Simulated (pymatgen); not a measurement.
# SeO₂ seen with X-rays and with neutrons

SeO₂ in the tetragonal space group P4₂/mbc, with a = 8.353 Å and c = 5.051 Å. The two patterns below are simulations from the same structure, for Mo Kα₁ radiation (0.7093 Å) and neutrons of 1 Å (without magnetic scattering). The axis Q = 4π sin θ/λ doesn’t depend on the wavelength, so lines of the same planes stand at the same place.

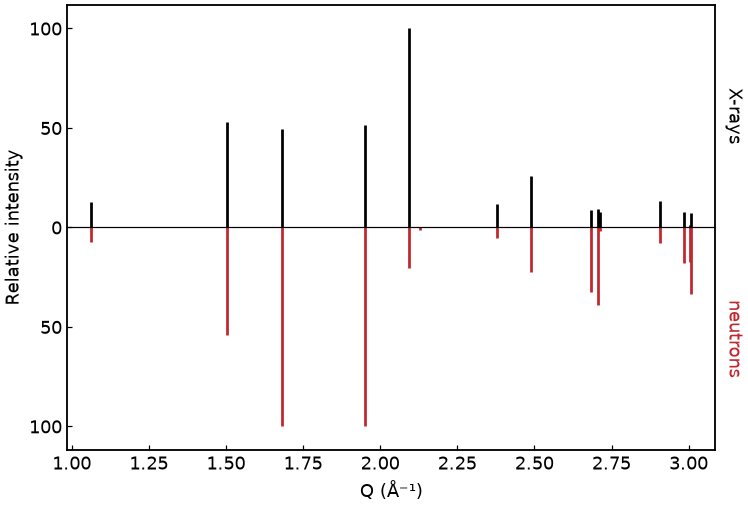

In the range that both cover, (211) (d = 3.003 Å) is the strongest line with X-rays and (201) (d = 3.219 Å) with neutrons. (210) goes from 49 % with X-rays to 100 % with neutrons. (211) goes from 100 % with X-rays to 21 % with neutrons. X-rays scatter from electrons, so Se with 34 of them outweighs O with 8, and the atoms' scattering falls off towards high Q. Neutrons scatter from nuclei, without such a fall-off, and with scattering lengths that have nothing to do with the number of electrons: 8.0 fm for Se and 5.8 fm for O. The X-ray pattern was computed with B factors of 0.2 to 0.3 Å², the neutron pattern with B factors of 1.3 to 1.9 Å². Both patterns are scaled to their strongest line in the range shown; lines under about 0.5 % are missing.

Wall times of the underlying runs (pymatgen, SeO2), all on 1 thread of Arm Neoverse V1, shared host:

| run | wall time |
| --- | --- |
| X-ray powder pattern | 1.5 s |
| neutron powder pattern | 1.6 s |
